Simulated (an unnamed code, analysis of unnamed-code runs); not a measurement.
# V_C (+2) in a 54-atom cell of SiC (F-43m), part 2 of 2

How does the lattice of SiC (F-43m) respond to V_C at charge +2, and which states lie at the filling edge? The model is a cell of 54 host atoms with 1 C taken out.

unnamed code; plane-wave PAW DFT, PBE; relaxation and single points of a defect supercell at fixed charge in a uniform background.

So far: The structure; Relaxing the atoms, PBE.

### Step 3. Single point on the relaxed structure

Level of this step: plane-wave PAW DFT, PBE; single point of a charged defect supercell on the structure relaxed with PBE; PAW set soft_1 (unnamed code).

Defect states can disperse in a cell of this size, so the energy is taken again at a 2×2×2 shifted mesh, on the relaxed structure. This run also reports how far each state near the gap is spread.

The sampling is now a 2×2×2 shifted mesh.

Input file qp2.point/input.yaml:

```yaml
crystal:
  checkpoint: "../qp2.relax_smeared.run"
  host: checkpoint
total_charge: 2
basis:
  ecutwfc: 420
  xc_grid: 2
hamiltonian:
  xc: pbe
  pseudopotentials: { kind: paw, paw: { folder: soft_1 } }
kpoints:
  mp_grid: { grid: [2, 2, 2], shift: [0.5, 0.5, 0.5] }
scf:
  occupations: { method: fermi_dirac, width: 0.01 }
  max_iter: 100
output:
  forces: true
  eigenvalues: true
  charged_corrections:
    epsilon: 7.06
    static_epsilon: 10.43
    defect_position: [0.416667, 0.416667, 0.416667]
  eigenstates: { localisation: true }
  populations: true
checkpoint:
  read: "../qp2.relax_smeared.run"
  write: "../qp2.point.run"
  compress: false
  write_wavefunctions: false
  write_every: 100000
```

Started as:

```
dft run input.yaml --threads 4 --pin off --max-ram 7536MiB --backend cpu --events-out ev --progress --plain --runs-dir out
```

Numbers of over 12 decimals in the logs are rounded to 6 here.

What it wrote:

```text
[...]
Warning: the atoms were moved onto the symmetric positions of the space group found under crystal.symmetry.tolerance 1.0e-5 (fractional; [...]
Warning: crystal.symmetry: narrowed to the stabiliser of the k-point mesh — unitary ops 24 → 6; [...]
Warning: checkpoint.read: the run can stay near the saved state's solution: 13 site(s) moved relative to the saved geometry (max |Δs| = 4.509e-6 fractional); [...]
crystal.checkpoint: the structure is that of <dir>, a `relax` run, at its step 6: its result, under pbe at a charge of 2 e; 53 atoms read, 0 with a starting moment; crystal.structure_sha256 for this input is
[...]
Crystal: 53 atoms, lattice volume = 566.950 Å³
Basis set: ecut = 420 eV, 11017 PW (Γ), exchange–correlation on 128×128×128 points (8 copies of the dense FFT grid, shifted against one another)
Bands: 158, of which v1, the nominal top of the filled ones, is band 105 counted from 1 (104 counted from 0)
Symmetry: 6 space group operations
k-points: 2 of 8 (time reversal used)
[...]
iter 1 solved again at ethr=3.41e-4 eV; its pass at ethr=3.10e-3 eV (dr2=7.15e-1 eV) is discarded
[...]
SCF iter   7: F=-23719.519884 eV  HF=-23719.519884 eV  |F-HF|=8.73e-9  |Δ(HF+E_count)|=   4.26e-9  Δρ=2.55e-6  dr2=3.05e-8  ethr=4.76e-11  ⟨swp⟩=8.5  Hψ=1579  notcnv=0
SCF 1 converged in 7 iterations: F = -23719.519884 eV  dr2 = 3.05e-8
[...]
SCF converged after 7 iterations
Free energy (F): -23719.519884 eV
[...]
Internal energy: -23719.519884 eV  (E = F + TS)
E sigma→0 (E₀):  -23719.519884 eV
Fermi energy:    9.786380 eV
[...]
--- Forces (eV/Å), atoms counted from 1 ---
  atom   1  Si    -0.02601842    -0.02601842    -0.02601842
  atom   2  C      0.00496217     0.00496217     0.00496217
  [... 9 atoms left out ...]
  atom  12  C      0.00081500    -0.04653308     0.00718121
  [... 3 atoms left out ...]
  atom  16  C      0.00081500     0.00718121    -0.04653308
  [... 10 atoms left out ...]
  atom  27  Si     0.10863249     0.10863249     0.10863249
  atom  28  Si    -0.09635247    -0.09635247     0.07197107
  atom  29  C     -0.00982361    -0.00982361     0.08560948
  [... 1 atom left out ...]
  atom  31  C     -0.04653308     0.00718121     0.00081500
  atom  32  Si    -0.09635247     0.07197107    -0.09635247
  atom  33  C     -0.00982361     0.08560948    -0.00982361
  [... 10 atoms left out ...]
  atom  44  Si     0.07197107    -0.09635247    -0.09635247
  atom  45  C      0.08560948    -0.00982361    -0.00982361
  [... 8 atoms left out ...]
  max |Σ_I F_I| component: 1.56e-5 eV/Å
--- Charged-cell corrections in eV (Makov–Payne, q = +2.000 e, ε = 7.060 of the electrons, 10.430 with the ions) ---
[...]
E_corr1          = +1.423536  (monopole, q²α_M/2εL)
  F Makov-Payne    = n/a  (the rows are of the electrons' constant alone; dft place-levels tells what screens the charge)
[...]
--- Band table (eV) ---
[...]
--- Löwdin populations: 53 sites ---
  site symbol       q [e]
     0     Si      2.9765
     1      C      4.9044
  [... 9 atoms left out ...]
    11      C      4.8781
  [... 3 atoms left out ...]
    15      C      4.8781
  [... 10 atoms left out ...]
    26     Si      3.1263
    27     Si      3.1183
    28      C      4.8765
  [... 1 atom left out ...]
    30      C      4.8781
    31     Si      3.1183
    32      C      4.8765
  [... 10 atoms left out ...]
    43     Si      3.1183
    44      C      4.8765
  [... 8 atoms left out ...]
  spilling = 0.009372 (of n_electrons = 210.000000)
```

Elapsed: 10 s, on 4 threads of Arm Neoverse V2, shared host; peak memory 1.2 GiB; 38 s of CPU time.

Under PBE at a 2×2×2 shifted mesh the largest force component on this structure is 0.14 eV/Å, so it isn't at rest in these settings.

States next to the filling edge at the first k-point, on the run's own zero (eigenstates.tsv). The participation number counts the atoms that a state is spread over, of 53; bands count from 0.

| spin | band | energy (eV) | occupation | participation | largest share on | share |
| --- | --- | --- | --- | --- | --- | --- |
| both | 99 | 8.298 | 2.00 | 38.1 | C12 | 0.04 |
| both | 100 | 8.368 | 2.00 | 34.7 | C53 | 0.06 |
| both | 101 | 8.442 | 2.00 | 37.8 | C18 | 0.05 |
| both | 102 | 8.442 | 2.00 | 37.8 | C49 | 0.05 |
| both | 103 | 8.922 | 2.00 | 32.6 | C6 | 0.05 |
| both | 104 | 8.922 | 2.00 | 32.6 | C37 | 0.05 |
| both | 105 | 11.162 | 0.00 | 9.1 | Si27 | 0.29 |
| both | 106 | 11.471 | 0.00 | 23.3 | Si32 | 0.14 |
| both | 107 | 11.471 | 0.00 | 23.3 | Si28 | 0.15 |
| both | 108 | 11.754 | 0.00 | 47.1 | Si27 | 0.05 |
| both | 109 | 11.933 | 0.00 | 27.7 | Si32 | 0.11 |

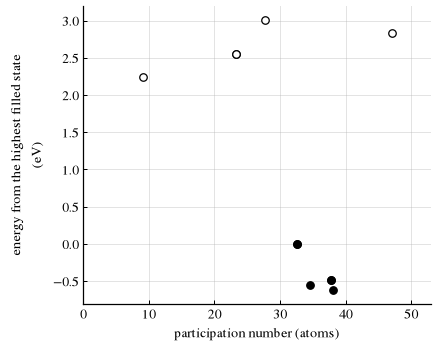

States next to the filling edge at the first k-point: energy against spread. Filled marks are occupied, open marks empty.

Under PBE at the first k-point of a 2×2×2 shifted mesh, the highest filled state is spread over 33 of 53 atoms, and the lowest empty one, 2.24 eV above it, is spread over 9 of 53 atoms.

Löwdin populations of the atoms near the centre, and their excess over far atoms of the same element, which can also hold differences between inequivalent host sites (the log counts sites from 0):

| atom | distance from the centre (Å) | electrons | excess |
| --- | --- | --- | --- |
| Si32 | 2.04 | 3.118 | 0.143 |
| Si28 | 2.04 | 3.118 | 0.143 |
| Si44 | 2.04 | 3.118 | 0.143 |
| Si27 | 2.05 | 3.126 | 0.151 |
| C33 | 3.09 | 4.876 | -0.026 |
| C16 | 3.09 | 4.878 | -0.025 |
| C31 | 3.09 | 4.878 | -0.025 |
| C29 | 3.09 | 4.876 | -0.026 |

From the caveats of place-levels on the PBE run of this state at a 2×2×2 shifted mesh, each cut to its opening words:

- charge +2: it parts from the run at its places by a charge that spreads by about 1.8 Å along one vector (1.3 Å or more is wide), by its potential at epsilon 7.06, taken [...]
- charge +2: its alignment with the host at atomic sites is doubtful: the mean over the far sites moves by -0.2418 eV from their farther parts to their nearer, more than [...]

### Step 4. Results

```yaml
charge: +2
total_moment: none, the run has no spin polarisation
energy_gained_in_the_first_finished_relaxation_of_this_state_as_set_up: 2.70 eV, from the randomly displaced start
largest_displacement_from_the_ideal_sites: 0.14 Å
atoms_nearest_to_the_centre: Si 2.04, Si 2.04, Si 2.04, Si 2.05, C 3.09, C 3.09, C 3.09, C 3.09, C 3.09, C 3.09, C 3.09, C 3.10, C 3.10, C 3.10 Å
highest_filled_state_at_the_first_k_point: spread over 33 of 53 atoms
lowest_empty_state_at_the_first_k_point: 2.24 eV above it, spread over 9 of 53 atoms
```

At charge +2 the cell relaxes by 2.70 eV from its start (a figure that depends in part on that start) in its first finished relaxation; after the last one (PBE) atoms stand up to 0.14 Å from the ideal sites; at the first k-point the highest filled state is spread over 33 of 53 atoms and the lowest empty one lies 2.24 eV above it. place-levels (PBE) holds charge +2 at 0 μB (lowest) and 2 μB (1.76 eV over the lowest), and puts (+2/+1) at 1.04 eV above the valence top, with a gap of 1.37 eV. The energy fell by 2.703 eV from the randomly displaced start; against the sites as typed, Si44 ends farthest off, by 0.14 Å, once the mean shift is taken out. Against a neutral run at the same places, place-levels reads the difference in charge as wide (1.77 Å where it is widest against the cell, wide from 1.31 Å); the carrier so read can be that of either run. Keep in mind: PBE makes the gap too small and tends to spread out bound carriers; force components of up to 0.14 eV/Å remain in a run at the final settings.

[Logs are printed without paths, hosts, clocks, repeated set-up lines and the standing remarks that a program may print on its own settings, such as how far it seeks lower states.]

[Hosts, paths, dates, database ids (printed as entryN), source tags and the programs' standing remarks are cut or masked in the printed files.]

[A defect's name tells the site on which it was built; relaxed atoms can leave that site.]

[For some hosts the program warned that the k-mesh of the response run may be too coarse for force constants and the static dielectric constant; such warnings are not shown here.]
